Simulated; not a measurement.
# Be₂C: thermal expansion from first principles

Be₂C in the cubic space group Fm3̄m, a = 4.268 Å. Computed with LDA phonons from the program in the quasi-harmonic approximation.

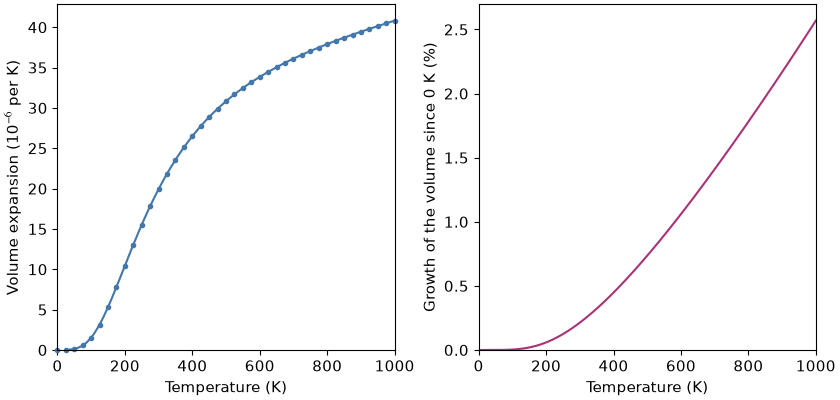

At 300 K the volume grows by 19.9 × 10⁻⁶ per kelvin, which is 6.6 × 10⁻⁶ for a length. From 0 to 1000 K the volume grows by 2.57 % in all. These are quasi-harmonic values: phonons at several volumes, no other anharmonic effects.

Measured cost: 59 s on 4 threads of Arm Neoverse V1, shared host (DFPT phonons, LDA, Be2C, 3 atoms, k-mesh 12×12×12, cutoff 420 eV, q-mesh 4×4×4).
